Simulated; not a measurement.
# Run report: AlGa$_{3}$N$_{4}$, single-point calculation

The run: single-point calculation of AlGa$_{3}$N$_{4}$ (R3m, 8 atoms in the cell). Method and program: DFT PBE, scalar-relativistic, plane waves, PAW, PAW set soft_1, no spin polarisation.

The structure derives from a Materials Project entry. Figures and captions count atoms from 1; the log counts them from 0 in places.

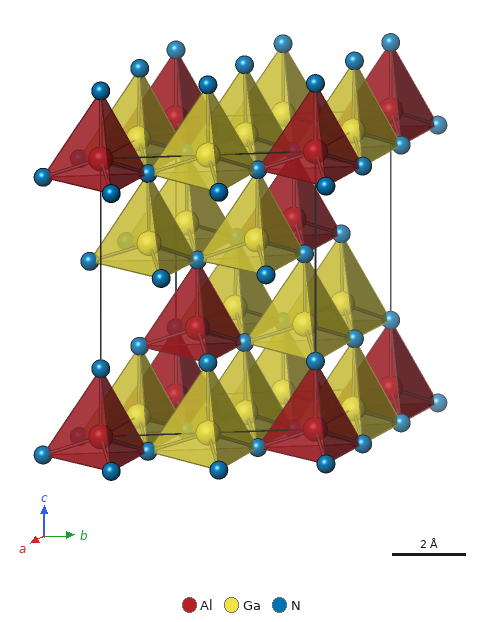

Fig. 1: The structure (polyhedral view of the cell 3 times as large as that of the calculation, set on its symmetry axes, seen slightly off an axis; polyhedra are completed across the faces of the cell). An atom can appear more than once, as a periodic image.

## Summary

| quantity | value |
| --- | --- |
| outcome | converged |
| space group (tolerance 0.01 Å) | R3m (160) |
| electrons treated | 62 |
| free energy | −13426.9360 eV |
| Fermi energy | 11.697 eV |
| gap on the k-point mesh | 2.71 eV |
| pressure | 26.64 GPa |
| largest force (length of the vector) | 0.925 eV/Å |
| hardware | 2 threads of Arm Neoverse N1, 98 GiB of memory available, shared host |
| wall time | 41 s (CPU time 81 s) |
| peak memory | 0.48 GiB |

The cell is under a pressure of 27 GPa at this level, so it is not at its equilibrium volume.

## Input
```yaml
crystal:
  lattice:
    - [4.3466917668, 0.0887079952, 0.0887079952]
    - [0.0887079952, 4.3466917668, 0.0887079952]
    - [0.0887079952, 0.0887079952, 4.3466917668]
  atoms:
    - { symbol: Al, position: [0.0, 0.0, 0.0] }
    - { symbol: Ga, position: [0.5, 0.5, 0.0] }
    - { symbol: Ga, position: [0.5, 0.0, 0.5] }
    - { symbol: Ga, position: [0.0, 0.5, 0.5] }
    - { symbol: "N", position: [0.755779768, 0.755779768, 0.244220232] }
    - { symbol: "N", position: [0.755779768, 0.244220232, 0.755779768] }
    - { symbol: "N", position: [0.244220232, 0.755779768, 0.755779768] }
    - { symbol: "N", position: [0.244220232, 0.244220232, 0.244220232] }
basis:
  ecutwfc: 520.0
kpoints:
  mp_grid: { grid: [8, 8, 8] }
hamiltonian:
  xc: pbe
  pseudopotentials: { kind: paw, paw: { folder: soft_1 } }
scf:
  occupations: { method: gaussian, width: 0.05 }
output:
  forces: true
  stress: true
  eigenvalues: true
  write_density: true
  write_potential: true
  elf: true
  volumetric_format: npy
```

Launched with:
```bash
dft run input.yaml --threads 2 --pin off --max-ram 4096MiB --backend cpu --events-out ev --progress --plain --runs-dir out
```

## Log
```
Engine: dft, aarch64-unknown-linux-gnu
Pseudopotentials: kind: paw
Pseudopotential: Al, paw, valence charge 3, recommended cutoff 420 eV (normal), [file]
Pseudopotential: Ga, paw, valence charge 13, recommended cutoff 420 eV (normal), [file]
Pseudopotential: N, paw, valence charge 5, recommended cutoff 420 eV (normal), [file]
Functional definition: PBE
  parameter kappa = 0.804
  parameter beta = 0.06672455060314922
  exchange = pbe_x(kappa = kappa, mu = beta*pi^2/3)
  correlation = pbe_c(beta = beta)
Crystal: 8 atoms, lattice volume = 82.024 Å³
Basis set: ecut = 520 eV, 2229 PW (Γ), exchange–correlation on 72×72×72 points (8 copies of the dense FFT grid, shifted against one another)
Bands: 39, of which v1, the nominal top of the filled ones, is band 31 counted from 1 (30 counted from 0)
Symmetry: 6 space group operations
Space group: R3m (ITA 160), of the structure as read, at distance tolerance 4.3e-5 Å
k-points: 65 of 512 (time reversal used)
Non-local potential: Al, projectors of the file, l = 0: 2, l = 1: 2, l = 2: 1
Non-local potential: Ga, projectors of the file, l = 0: 2, l = 1: 2, l = 2: 3, l = 3: 1
Non-local potential: N, projectors of the file, l = 0: 2, l = 1: 2, l = 2: 1
PAW form: soft (Blöchl's): semilocal exchange-correlation on the pseudo side does not see the compensation charge
PAW one-centre angular grid: Al, 110 points (default); XC on 64 Gauss nodes
PAW one-centre angular grid: Ga, 590 points (default); XC on 64 Gauss nodes
PAW one-centre angular grid: N, 110 points (default); XC on 64 Gauss nodes
Initial density: superposition of atomic densities (chi_scale 0.1, normalization cell, long waves kept (reshape's long-wave potential 0.04 eV rms))
Initial wavefunctions: pseudopotential atomic-orbital guess
Functional: x = pbe(κ = 0.804, μ = 0.2195149727645171), c = pbe(β = 0.06672455060314922)
SCF iter   1: F=—  HF=-13430.939107 eV  |F-HF|=—  |Δ(HF+E_count)|=         —  Δρ=1.34e-1  dr2=1.36e1  ethr=3.10e-3  ⟨swp⟩=6.5  Hψ=9672  notcnv=0
preconditioner: auto → Resta (q_TF=auto, 2.604 Å⁻¹)  ε∞=4.5  [insulator: Δε(μ)=3.781 eV  Ē_g=17.320 eV  σ=0.050 eV  W_gap=1.00  n_scr=26 (ndim 8)  ℏωp=32.3 eV  f_vac=0.000  D(μ)=0.00/eV (n_scr^D=0)  ε∞_Penn≈4.5]
SCF iter   2: F=—  HF=-13427.199688 eV  |F-HF|=—  |Δ(HF+E_count)|=    3.74e0  Δρ=5.08e-2  dr2=1.23e0  ethr=3.10e-3  ⟨swp⟩=2.9  Hψ=5612  notcnv=0  defer=230
SCF iter   3: F=—  HF=-13426.964036 eV  |F-HF|=—  |Δ(HF+E_count)|=   2.36e-1  Δρ=2.11e-2  dr2=2.41e-1  ethr=1.98e-3  ⟨swp⟩=2.0  Hψ=2661  notcnv=0  defer=230
SCF iter   4: F=—  HF=-13426.934984 eV  |F-HF|=—  |Δ(HF+E_count)|=   2.91e-2  Δρ=2.92e-3  dr2=7.22e-3  ethr=3.88e-4  ⟨swp⟩=3.0  Hψ=4608  notcnv=0  defer=230
SCF iter   5: F=—  HF=-13426.935349 eV  |F-HF|=—  |Δ(HF+E_count)|=   3.65e-4  Δρ=2.87e-3  dr2=3.10e-3  ethr=1.16e-5  ⟨swp⟩=2.0  Hψ=4598  notcnv=0  defer=230
SCF iter   6: F=—  HF=-13426.935897 eV  |F-HF|=—  |Δ(HF+E_count)|=   5.47e-4  Δρ=8.69e-4  dr2=3.44e-4  ethr=5.00e-6  ⟨swp⟩=2.2  Hψ=3892  notcnv=0  defer=230
SCF iter   7: F=—  HF=-13426.936023 eV  |F-HF|=—  |Δ(HF+E_count)|=   1.26e-4  Δρ=1.67e-4  dr2=1.77e-5  ethr=5.54e-7  ⟨swp⟩=2.0  Hψ=4180  notcnv=0  defer=230
SCF iter   8: F=—  HF=-13426.936011 eV  |F-HF|=—  |Δ(HF+E_count)|=   1.17e-5  Δρ=7.84e-5  dr2=5.05e-6  ethr=2.85e-8  ⟨swp⟩=2.0  Hψ=4529  notcnv=0  defer=230
SCF iter   9: F=-13426.936011 eV  HF=-13426.936011 eV  |F-HF|=3.20e-8  |Δ(HF+E_count)|=   5.96e-7  Δρ=1.10e-5  dr2=7.67e-8  ethr=1.61e-10  ⟨swp⟩=12.8  Hψ=18746  notcnv=0
SCF 1 converged in 9 iterations: F = -13426.936011 eV  dr2 = 7.67e-8
  greatest PAW one-centre occupation: 0.995 electrons in one spin orbital (limit 2), on the Ga atom at site 2 (counted from 0), in its partial waves of l = 2
SCF converged after 9 iterations
Free energy (F): -13426.936011 eV
Harris-Foulkes:  -13426.936011 eV  (|F-HF|=3.20e-8)
Internal energy: -13426.936011 eV  (E = F + TS)
E sigma→0 (E₀):  -13426.936011 eV
Fermi energy:    11.697116 eV
--- Per-component energies (eV) ---
  E_band       = 54.818464
  E_kinetic    = 894.306280
  E_local      = -4695.260751  (includes V_loc(G=0)·N_el)
  E_nonlocal   = -116.589014
  E_hartree    = 2907.076962
  E_xc         = -471.146752
  E_vxc        = -506.583852  (∫ρ·V_xc dr)
  E_paw        = -6973.901655  (= ΣΔE_a)
  E_vpaw       = -1335.204029  (= ΣTr[D̂ρ^β])
  E_aug_tail   = -0.000048  (compensation charges beyond the density's cutoff)
  E_ewald      = -4971.421033
  E_smearing   = -0.000000  (= −TS)
  E_closure    = 0.000000  (closes the sum)
  Σ components = -13426.936011   (vs F -13426.936011, Δ=0.00e0)
--- Forces (eV/Å), atoms counted from 1 ---
  atom   1  Al     0.47022213     0.47022213     0.47022213
  atom   2  Ga     0.47404557     0.47404557     0.45990986
  atom   3  Ga     0.47404557     0.45990986     0.47404557
  atom   4  Ga     0.45990986     0.47404557     0.47404557
  atom   5  N     -0.45825379    -0.45825379    -0.42787149
  atom   6  N     -0.45825379    -0.42787149    -0.45825379
  atom   7  N     -0.42787149    -0.45825379    -0.45825379
  atom   8  N     -0.53376303    -0.53376303    -0.53376303
  max |Σ_I F_I| component: 8.10e-5 eV/Å
--- Stress (GPa, compression-positive) ---
       26.636093      -9.921449      -9.921449
       -9.921449      26.636093      -9.921449
       -9.921449      -9.921449      26.636093
  P = ⅓ Tr σ = 26.6361 GPa (266.361 kbar)
--- Band table (eV; the first three rows and the last of 65) ---
  k-point 0: bands = ["-6.1426", "-4.6319", "-4.5303", "-4.5303", "-3.0406", "-2.9987", "-2.9987", "-2.9915", "-2.9071", "-2.9071", "-2.7505", "-2.7079", "-2.7079", "-2.6713", "-2.6713", "-2.5924", "-1.2721", "-1.2721", "-1.1631", "3.8862", "3.8862", "4.7267", "7.2957", "7.3114", "7.3114", "7.8178", "7.8178", "7.8366", "10.0219", "10.3395", "10.3395", "13.0541", "13.6878", "13.6878", "13.7675", "17.3577", "17.3577", "19.2969", "20.8177"]
  k-point 1: bands = ["-6.0706", "-4.6444", "-4.5499", "-4.5316", "-3.0353", "-2.9965", "-2.9957", "-2.9800", "-2.9040", "-2.8974", "-2.7667", "-2.7295", "-2.7128", "-2.6813", "-2.6716", "-2.6000", "-1.4390", "-1.2289", "-1.1491", "3.9579", "4.0909", "4.8451", "7.1437", "7.1598", "7.3935", "7.6205", "7.6435", "7.9081", "9.7348", "10.0877", "10.2411", "13.4667", "13.9123", "14.0410", "14.1069", "17.5015", "17.6720", "19.4680", "20.8359"]
  k-point 2: bands = ["-5.8652", "-4.7158", "-4.5854", "-4.5345", "-3.0198", "-2.9882", "-2.9827", "-2.9488", "-2.8928", "-2.8720", "-2.8142", "-2.7844", "-2.7160", "-2.7050", "-2.6718", "-2.6201", "-1.8732", "-1.1267", "-1.0547", "4.1616", "4.4832", "5.2708", "6.7577", "6.8423", "7.1381", "7.2370", "7.6492", "8.1464", "8.9437", "9.6785", "9.9503", "14.2388", "14.5288", "14.9452", "15.0114", "17.8572", "18.4686", "19.8363", "20.6242"]
  k-point 64: bands = ["-4.9778", "-4.9004", "-4.7204", "-4.7204", "-3.0148", "-3.0148", "-2.9850", "-2.9125", "-2.9125", "-2.8088", "-2.7551", "-2.7551", "-2.6463", "-2.6463", "-2.6192", "-1.9103", "-1.7213", "-1.7213", "-1.2256", "2.7842", "2.9033", "2.9033", "3.4981", "9.0147", "9.1704", "9.1704", "9.3333", "9.3333", "9.4743", "9.7186", "9.7186", "15.6568", "15.6568", "16.1072", "17.1775", "19.5500", "19.6311", "19.6311", "20.0396"]
```

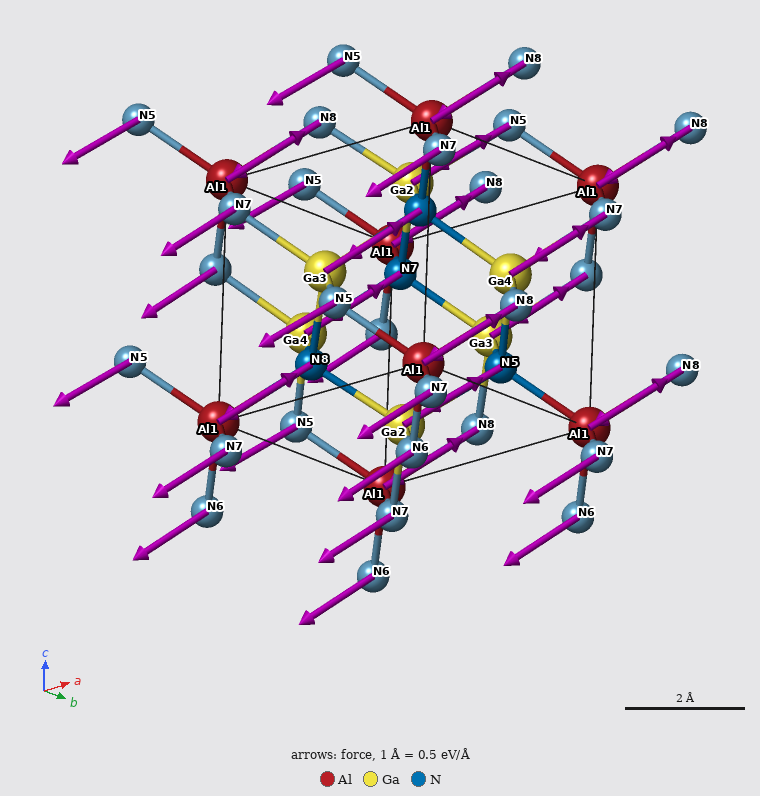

Fig. 2: Forces on the atoms as pink arrows (ball-and-stick view of the cell of the calculation, seen at an oblique angle; neighbours outside the cell are drawn fainter; atoms are numbered from 1 in the order of the input). The largest act on N8 (0.92 eV/Å); Al1 (0.81 eV/Å); all 3 Ga atoms (0.81 eV/Å); N5, N6, N7 (0.78 eV/Å). The geometry is not a stationary point of this energy.

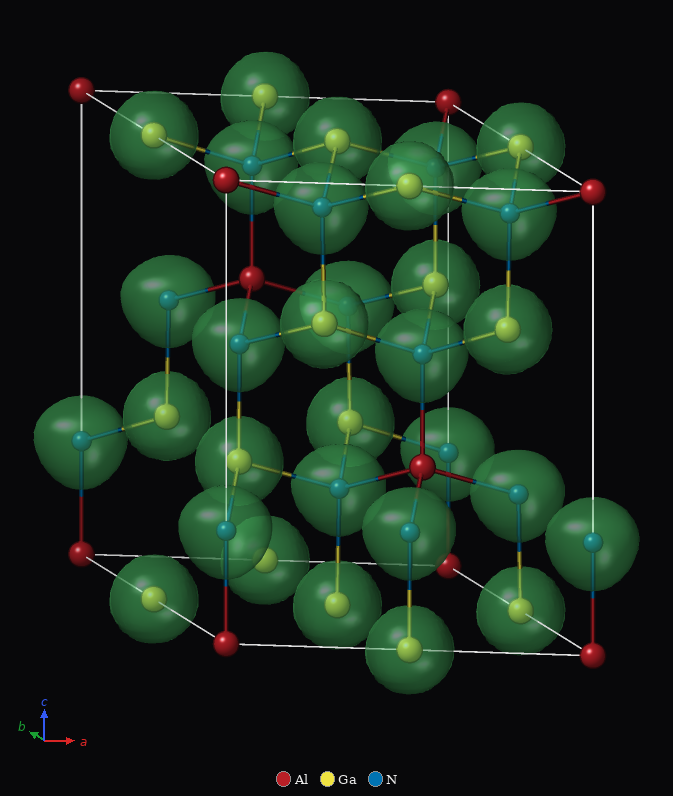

Fig. 3: Isosurface of the valence electron density at 1 e/Å³ (green), seen slightly off an axis. Sticks mark near contacts. The outline is the cell set on symmetry axes. At this value the density breaks into separate islands; it holds about 65 % of the electrons treated as valence (semicore included). It is pinched off along the Al–N (1.81 Å), Ga–N (1.87 Å), Al–N (1.91 Å) and Ga–N (1.97 Å) contacts. On the grid the lowest density along these lines, outside the cores, is 0.65 e/Å³ (Al–N, 1.81 Å), 0.82 e/Å³ (Ga–N, 1.87 Å), 0.55 e/Å³ (Al–N, 1.91 Å) and 0.67 e/Å³ (Ga–N, 1.97 Å). In a PAW calculation such maps are meaningful between the atoms, not at the nuclei.

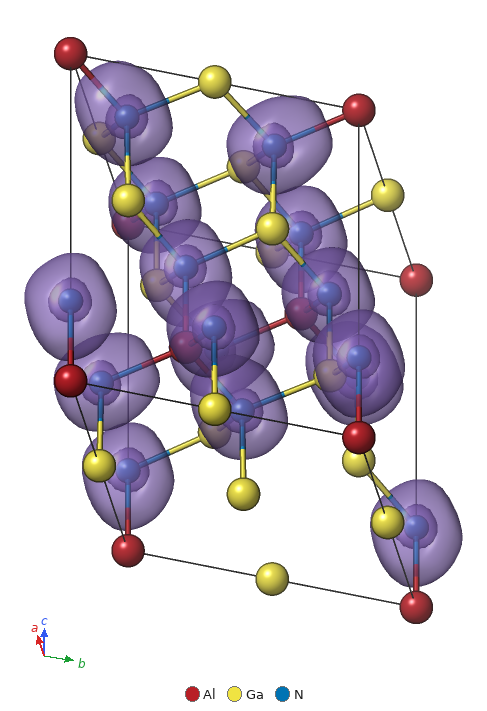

Fig. 4: Isosurface of the electron localisation function at 0.65 (purple), seen at an oblique angle. Only the valence region is drawn (cores and ρ < 0.01 e/Å³ removed). Sticks mark near contacts. The outline is the cell set on symmetry axes. Ga–N (1.87 Å): the ELF is about 0.50 at the midpoint.
